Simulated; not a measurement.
# Formation energy of Sn_Ca in CaO

Sn on a Ca site (Sn_Ca) in CaO (Fm3̄m), in a supercell of 54 atoms, by r²SCAN. Formation energies are given with chemical potentials of the pure elements. For Ca that is the Ca-rich limit. Other conditions shift all charge states alike, by an amount that depends on the compounds of Sn too. The solid line is the lowest formation energy, dotted lines continue each charge state, and the slope is the charge.

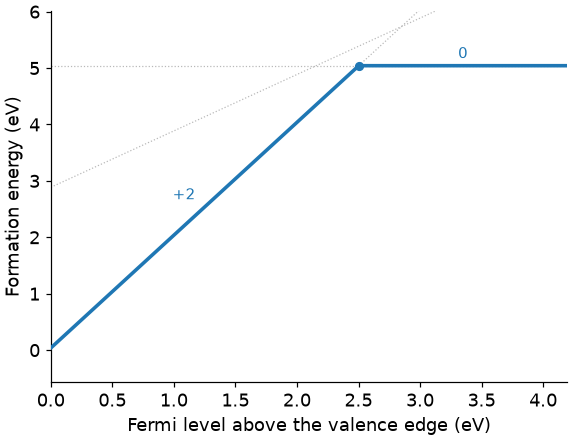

**Which charge state is the lowest with the Fermi level 1.7 eV above the valence edge, and what does the defect cost there?** +2, at 3.44 eV.

**Where is the level ε(+2/0)?** 2.50 eV above the valence edge, which is 1.70 eV below the conduction edge.

**Does it act as a donor or an acceptor when the Fermi level is in the middle of the gap?** As a donor: it is positively charged.

Charge states from +2 to −1 were run. In charge state −1 carriers would sit in a band of the host, so it is left out. Charged states carry corrections for the periodic images and the potential's zero, of up to 0.83 eV. The gap is 4.20 eV in r²SCAN, as a rule still less than the measured one. Sn is taken from the pure element. If one of its compounds is more stable under these conditions, the defect costs more, by the same amount in every charge state.

Unless a measurement is named, the values are calculated.

Measured cost of this study's runs, whether or not they are used above, all on 4 threads of Arm Neoverse V1, shared host:

| run | level | formula | atoms | charge | k-mesh | cutoff | runs | wall time |
| --- | --- | --- | --- | --- | --- | --- | --- | --- |
| relaxation of atoms | r2SCAN, spin-polarised | Ca26SnO27 | 54 | -1 | 1×1×1 | 500 eV | 1 | 4.7 min |
| relaxation of atoms | r2SCAN | Ca26SnO27 | 54 | 0 | 1×1×1 | 500 eV | 1 | 1.7 min |
| relaxation of atoms | r2SCAN, spin-polarised | Ca26SnO27 | 54 | +1 | 1×1×1 | 500 eV | 1 | 3.9 min |
| relaxation of atoms | r2SCAN | Ca26SnO27 | 54 | +2 | 1×1×1 | 500 eV | 1 | 1.7 min |
| SCF and bands | r2SCAN | CaO | 2 | 0 | 3×3×3 | 500 eV | 1 | 1.2 s |
| SCF and fields at the nuclei, from a saved state | r2SCAN, spin-polarised | Ca26SnO27 | 54 | -1 | 2×2×2 | 500 eV | 1 | 5 min |
| SCF, from a saved state | r2SCAN | Ca26SnO27 | 54 | 0 | 2×2×2 | 500 eV | 4 | 1.7 to 2 min each |
| SCF and fields at the nuclei, from a saved state | r2SCAN, spin-polarised | Ca26SnO27 | 54 | +1 | 2×2×2 | 500 eV | 1 | 4.6 min |
| SCF, from a saved state | r2SCAN | Ca26SnO27 | 54 | +2 | 2×2×2 | 500 eV | 1 | 2.1 min |
| SCF and bands | r2SCAN | CaO | 2 | 0 | 6×6×6 | 500 eV | 1 | 1.5 s |
| place-levels (post-processing) | r2SCAN | Ca26SnO27 | 54 | 0 | – | – | 1 | 0.48 s |

Each time is that of one step. Some steps read the files of earlier runs, which need not all be listed here.
